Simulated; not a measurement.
# RhPb: single-point calculation

- system: RhPb (6 atoms in the cell)
- method: DFT, PBE, plane waves, PAW, no spin polarisation

The structure derives from an entry of the Crystallography Open Database. Figures and captions count atoms from 1; the log counts them from 0 in places.

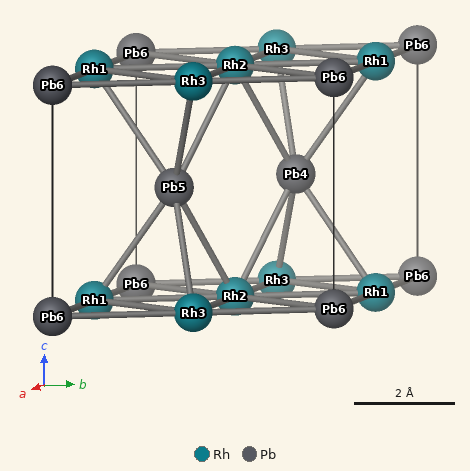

*The structure (ball-and-stick view of the cell of the calculation, seen slightly off an axis; atoms are numbered from 1 in the order of the input).*

Near neighbours in the crystal (not all of them lie inside the picture): Rh has 6 Pb at 2.87 to 2.90 Å and 4 Rh at 2.90 Å; Pb has 6 Rh at 2.87 to 2.90 Å.

Input
```yaml
crystal:
  lattice:
    - [5.7917915825, 0.0, 0.0]
    - [-2.8958957912, 5.0158386438, 0.0]
    - [0.0, 0.0, 4.667649934]
  atoms:
    - { symbol: Rh, position: [0.5, 0.0, 0.0] }
    - { symbol: Rh, position: [0.5, 0.5, 0.0] }
    - { symbol: Rh, position: [0.0, 0.5, 0.0] }
    - { symbol: Pb, position: [0.3333333333, 0.6666666667, 0.5] }
    - { symbol: Pb, position: [0.6666666667, 0.3333333333, 0.5] }
    - { symbol: Pb, position: [0.0, 0.0, 0.0] }
basis:
  ecutwfc: 240.0
kpoints:
  mp_grid: { grid: [9, 9, 8] }
  band_path:
    path:
      - [[0.0, 0.0, 0.0], [0.5, 0.0, 0.0], [0.33333333, 0.33333333, 0.0], [0.0, 0.0, 0.0], [0.0, 0.0, 0.5], [0.5, 0.0, 0.5], [0.33333333, 0.33333333, 0.5], [0.0, 0.0, 0.5]]
      - [[0.5, 0.0, 0.5], [0.5, 0.0, 0.0]]
      - [[0.33333333, 0.33333333, 0.5], [0.33333333, 0.33333333, 0.0]]
    npoints: 14
hamiltonian:
  xc: pbe
scf:
  occupations: { method: fermi_dirac, width: 0.15 }
  n_extra_bands: 15
output:
  forces: true
  stress: true
  eigenvalues: true
  populations: true
  dos: { projected: true, de: 0.02, nscf_kmesh: { grid: [14, 14, 12] } }
  bader: true
  write_density: true
  write_potential: true
  elf: true
  volumetric_format: npy
```

Launch command:
```bash
dft run input.yaml --threads 1 --pin off --max-ram 2560MiB --backend cpu --events-out ev --progress --plain --runs-dir out
```

What the program printed
```
Warning: basis.ecutwfc = 240 eV is below the records' recommended 420 eV, and the density's cutoff is lower with it unless basis.ecutrho_ratio is high enough to keep the records' density cutoff: compare with a run at a higher cutoff
scf.n_extra_bands = 15 over 47 filled bands (N_el = 93.0): the run solves 62 bands
Engine: dft, x86_64-unknown-linux-gnu
Pseudopotentials: kind: paw
Pseudopotential: Rh, paw, valence charge 17, recommended cutoff 420 eV (normal), Rh.paw
Pseudopotential: Pb, paw, valence charge 14, recommended cutoff 420 eV (normal), Pb.paw
Functional definition: PBE
  parameter kappa = 0.804
  parameter beta = 0.06672455060314922
  exchange = pbe_x(kappa = kappa, mu = beta*pi^2/3)
  correlation = pbe_c(beta = beta)
Crystal: 6 atoms, lattice volume = 135.598 Å³
Basis set: ecut = 240 eV, 1133 PW (Γ), exchange–correlation on 60×60×48 points (8 copies of the dense FFT grid, shifted against one another)
Bands: 62, of which v1, the nominal top of the filled ones, is band 47 counted from 1 (46 counted from 0)
Symmetry: 24 space group operations
Space group: P6/mmm (ITA 191), of the structure as read, at distance tolerance 5.1e-5 Å
k-points: 60 of 648
Non-local potential: Rh, projectors of the file, l = 0: 3, l = 1: 2, l = 2: 2, l = 3: 1
Non-local potential: Pb, projectors of the file, l = 0: 2, l = 1: 2, l = 2: 2, l = 3: 2
PAW form: soft (Blöchl's): semilocal exchange-correlation on the pseudo side does not see the compensation charge
PAW one-centre angular grid: Rh, 590 points (default); XC on 64 Gauss nodes
PAW one-centre angular grid: Pb, 590 points (default); XC on 64 Gauss nodes
Initial density: superposition of atomic densities (neutral atoms: chi_scale 0, normalization atom), corrected by the library's trained network
Initial wavefunctions: pseudopotential atomic-orbital guess
Functional: x = pbe(κ = 0.804, μ = 0.2195149727645171), c = pbe(β = 0.06672455060314922)
SCF iter   1: F=—  HF=-54918.813292 eV  |F-HF|=—  |Δ(HF+E_count)|=         —  Δρ=4.07e-2  dr2=1.03e0  ethr=1.77e-3  ⟨swp⟩=7.9  Hψ=16195  notcnv=0  defer=122
preconditioner: auto → LDOS  [metal: Δε(μ)=0.070 eV  Ē_g=14.442 eV  σ=0.150 eV  W_gap=0.12  n_scr=44 (ndim 8)  ℏωp=26.5 eV  f_vac=0.040  D(μ)=3.11/eV (n_scr^D=20)  β→1.0]
SCF iter   2: F=—  HF=-54918.779408 eV  |F-HF|=—  |Δ(HF+E_count)|=   3.39e-2  Δρ=2.90e-2  dr2=1.09e0  ethr=1.10e-3  ⟨swp⟩=2.1  Hψ=7870  notcnv=0  defer=184
SCF iter   3: F=—  HF=-54918.511946 eV  |F-HF|=—  |Δ(HF+E_count)|=   2.67e-1  Δρ=2.61e-3  dr2=5.39e-3  ethr=1.10e-3  ⟨swp⟩=3.0  Hψ=7072  notcnv=0  defer=184
SCF iter   4: F=—  HF=-54918.511644 eV  |F-HF|=—  |Δ(HF+E_count)|=   3.02e-4  Δρ=5.95e-4  dr2=5.93e-4  ethr=5.79e-6  ⟨swp⟩=2.1  Hψ=6010  notcnv=0  defer=181
SCF iter   5: F=—  HF=-54918.511535 eV  |F-HF|=—  |Δ(HF+E_count)|=   1.09e-4  Δρ=1.09e-4  dr2=1.66e-5  ethr=6.38e-7  ⟨swp⟩=2.1  Hψ=4750  notcnv=0  defer=181
SCF iter   6: F=—  HF=-54918.511545 eV  |F-HF|=—  |Δ(HF+E_count)|=   9.29e-6  Δρ=1.82e-5  dr2=4.46e-7  ethr=1.78e-8  ⟨swp⟩=2.0  Hψ=4671  notcnv=0  defer=181
SCF iter   7: F=-54918.511545 eV  HF=-54918.511545 eV  |F-HF|=4.11e-8  |Δ(HF+E_count)|=   3.39e-7  Δρ=5.34e-6  dr2=5.67e-8  ethr=1.08e-10  ⟨swp⟩=16.6  Hψ=27814  notcnv=0
SCF 1 converged in 7 iterations: F = -54918.511545 eV  dr2 = 5.67e-8
  greatest PAW one-centre occupation: 1.015 electrons in one spin orbital (limit 2), on the Rh atom at site 2 (counted from 0), in its partial waves of l = 1
```

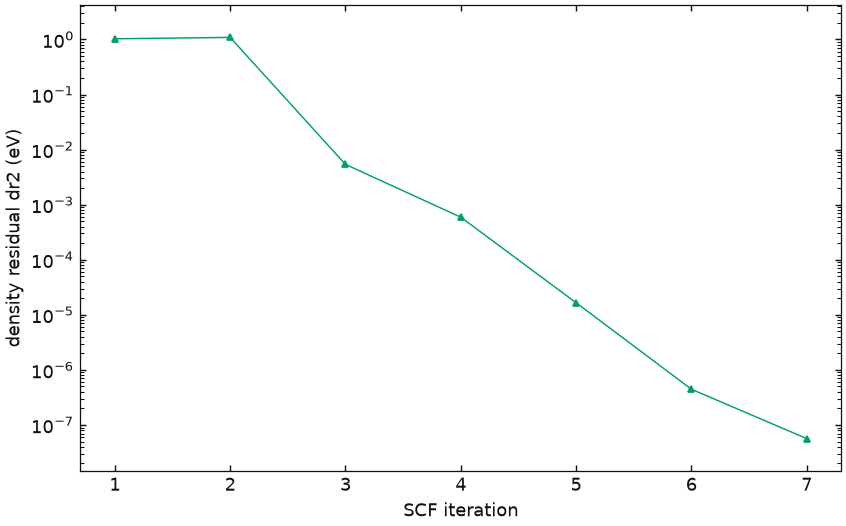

*Convergence of the self-consistent field: density residual dr2 against the SCF iteration.*

The residual falls almost steadily, with no more than small rises.

```
NSCF: frozen V_eff on 129 k-points
NSCF: frozen V_eff on 168 k-points
SCF converged after 7 iterations
Free energy (F): -54918.511545 eV
Harris-Foulkes:  -54918.511545 eV  (|F-HF|=4.11e-8)
Internal energy: -54918.266305 eV  (E = F + TS)
E sigma→0 (E₀):  -54918.388925 eV
Entropy (-TS):   -0.245240 eV (-40.873 meV/atom)
Fermi energy:    13.810647 eV
--- Per-component energies (eV) ---
  E_band       = -659.116364
  E_kinetic    = 2649.201143
  E_local      = -10337.583837  (includes V_loc(G=0)·N_el)
  E_nonlocal   = 2059.077436
  E_hartree    = 4012.791277
  E_xc         = -1334.348492
  E_vxc        = -1241.775534  (∫ρ·V_xc dr)
  E_paw        = -41967.064341  (= ΣΔE_a)
  E_vpaw       = -1813.622679  (= ΣTr[D̂ρ^β])
  E_aug_tail   = 0.014738  (compensation charges beyond the density's cutoff)
  E_ewald      = -10000.354230
  E_smearing   = -0.245240  (= −TS)
  E_closure    = -0.000000  (closes the sum)
  Σ components = -54918.511545   (vs F -54918.511545, Δ=0.00e0)
--- Forces (eV/Å), atoms counted from 1 ---
  atom   1  Rh     0.00000000     0.00000000     0.00000000
  atom   2  Rh     0.00000000    -0.00000000     0.00000000
  atom   3  Rh    -0.00000000     0.00000000     0.00000000
  atom   4  Pb    -0.00000000     0.00000000    -0.00000000
  atom   5  Pb     0.00000000    -0.00000000     0.00000000
  atom   6  Pb     0.00000000     0.00000000     0.00000000
  max |Σ_I F_I| component: 1.85e-17 eV/Å
--- Stress (GPa, compression-positive) ---
       -0.002631       0.000000      -0.000000
        0.000000      -0.002631       0.000000
        0.000000       0.000000       0.007062
  P = ⅓ Tr σ = 0.0006 GPa (0.006 kbar)
--- Band table (eV; the first three rows and the last of 60) ---
  k-point 0: bands = ["-64.7173", "-64.6943", "-64.6943", "-32.5346", "-32.4148", "-32.4148", "-32.4027", "-32.3945", "-32.3945", "-32.3227", "-32.3227", "-32.2937", "-3.4965", "-3.4149", "-3.4149", "-3.3941", "-3.3941", "-3.3378", "-3.3293", "-3.3293", "-3.2988", "-3.2988", "-3.2821", "-3.2821", "-3.2582", "-3.2582", "-3.1882", "2.8275", "5.2282", "6.7937", "9.5538", "9.9605", "10.0184", "10.0184", "10.9489", "10.9489", "11.5918", "11.5918", "12.1339", "12.2463", "12.2463", "12.9396", "12.9908", "12.9908", "13.0703", "13.0703", "13.6544", "14.4508", "15.6608", "15.6608", "16.6307", "16.9809", "18.0180", "18.0180", "18.7133", "19.7534", "20.7761", "20.7761", "21.0164", "22.2952", "22.2952", "23.7021"]
  k-point 1: bands = ["-64.7235", "-64.6943", "-64.6943", "-32.5541", "-32.4279", "-32.4213", "-32.4213", "-32.3776", "-32.3776", "-32.3436", "-32.3436", "-32.2864", "-3.5100", "-3.4179", "-3.4179", "-3.4036", "-3.4036", "-3.3616", "-3.3379", "-3.3379", "-3.2960", "-3.2960", "-3.2959", "-3.2959", "-3.2571", "-3.2571", "-3.1863", "2.9331", "5.2007", "6.6476", "9.7710", "9.9019", "10.1270", "10.1270", "10.9682", "10.9682", "11.4302", "11.4302", "11.7164", "12.4260", "12.4260", "12.9746", "12.9746", "12.9747", "13.0311", "13.0311", "13.7166", "14.4492", "15.3603", "15.3603", "15.9631", "17.6909", "17.7986", "17.9328", "17.9328", "20.0687", "20.0687", "20.7087", "21.9162", "23.3593", "23.3593", "23.3653"]
  k-point 2: bands = ["-64.7190", "-64.6987", "-64.6987", "-32.5549", "-32.4349", "-32.4349", "-32.4118", "-32.4042", "-32.4042", "-32.3245", "-32.3245", "-32.3150", "-3.5166", "-3.4184", "-3.4184", "-3.4167", "-3.4167", "-3.3683", "-3.3683", "-3.3471", "-3.2946", "-3.2946", "-3.2925", "-3.2925", "-3.2480", "-3.2480", "-3.2248", "3.2327", "5.0886", "6.3711", "9.2665", "10.4336", "10.4336", "10.7390", "11.1020", "11.1020", "11.1380", "11.1380", "11.2713", "12.7683", "12.7683", "12.8487", "12.9830", "12.9830", "13.0255", "13.0255", "13.7495", "14.4212", "14.5576", "14.5576", "15.0153", "16.2988", "17.6849", "17.6849", "19.3266", "19.3537", "19.3537", "22.6104", "23.3045", "23.4962", "23.4962", "24.9550"]
  k-point 59: bands = ["-64.7116", "-64.7116", "-64.6946", "-32.4682", "-32.4682", "-32.4266", "-32.4266", "-32.3927", "-32.3816", "-32.3707", "-32.3474", "-32.3474", "-3.5113", "-3.4935", "-3.4171", "-3.4171", "-3.4114", "-3.4114", "-3.3793", "-3.3179", "-3.3179", "-3.2782", "-3.2782", "-3.2413", "-3.2166", "-3.2166", "-3.1974", "4.9386", "4.9386", "5.2647", "9.4543", "9.4543", "9.5550", "10.6132", "10.6132", "11.0581", "11.3119", "11.3119", "11.6381", "11.6381", "12.2786", "12.4936", "12.6834", "12.6834", "12.6979", "12.6979", "13.1710", "13.3071", "15.2371", "16.3759", "16.3759", "17.6396", "17.9264", "17.9264", "20.1856", "22.6432", "22.6432", "23.0345", "23.3888", "23.5083", "23.5083", "23.5456"]
--- Löwdin populations: 6 sites ---
  site symbol       q [e]
     0     Rh     16.9661
     1     Rh     16.9661
     2     Rh     16.9661
     3     Pb     13.9489
     4     Pb     13.9489
     5     Pb     13.8869
  spilling = 0.003411 (of n_electrons = 93.000000)
--- Bader charges: 6 sites ---
  site symbol  charge [e]  shift [e]
     0     Rh     -0.3892     0.0000
     1     Rh     -0.3891     0.0000
     2     Rh     -0.3892     0.0000
     3     Pb      0.3559     0.0000
     4     Pb      0.3559     0.0000
     5     Pb      0.4556     0.0000
  estimated error of the sums over rays = 4.1e-4 e
```

File bader_charges.tsv
```
# site	symbol	x_ang	y_ang	z_ang	partial_charge_e	electrons	volume_ang3	relative_density_drop	shared_charge_e	partial_wave_shift_e
# quadrature_error_electrons = 4.1e-4
0	Rh	2.8959	0.0000	0.0000	-0.38918	45.38918	19.29	-	-0.38918	0.00000
1	Rh	1.4479	2.5079	0.0000	-0.38907	45.38907	19.29	-	-0.38907	0.00000
2	Rh	-1.4479	2.5079	0.0000	-0.38916	45.38916	19.29	-	-0.38916	0.00000
3	Pb	0.0000	3.3439	2.3338	0.35589	81.64411	24.87	-	0.35589	0.00000
4	Pb	2.8959	1.6719	2.3338	0.35589	81.64411	24.87	-	0.35589	0.00000
5	Pb	0.0000	0.0000	0.0000	0.45564	81.54436	27.97	-	0.45564	0.00000
```

Summary

| quantity | value |
| --- | --- |
| outcome | converged |
| space group (tolerance 0.01 Å) | P6/mmm (191) |
| electrons treated | 93 |
| free energy | −54918.5115 eV |
| Fermi energy | 13.811 eV |
| gap on the k-point mesh | none (metallic) |
| pressure | 0.00 GPa |
| largest force (length of the vector) | under 0.001 eV/Å |
| hardware | 1 thread of AMD EPYC (Zen 5), 176 GiB of memory available, shared host |
| wall time | 51 s |
| peak memory | 0.62 GiB |

These settings are looser than, or depart from, a standard set-up, so the numbers are not reference values for this system. Results for this metal are sensitive to the k-point mesh. The program warns: the cutoff is below the recommended one. Spin–orbit coupling is left out, which matters for Pb.
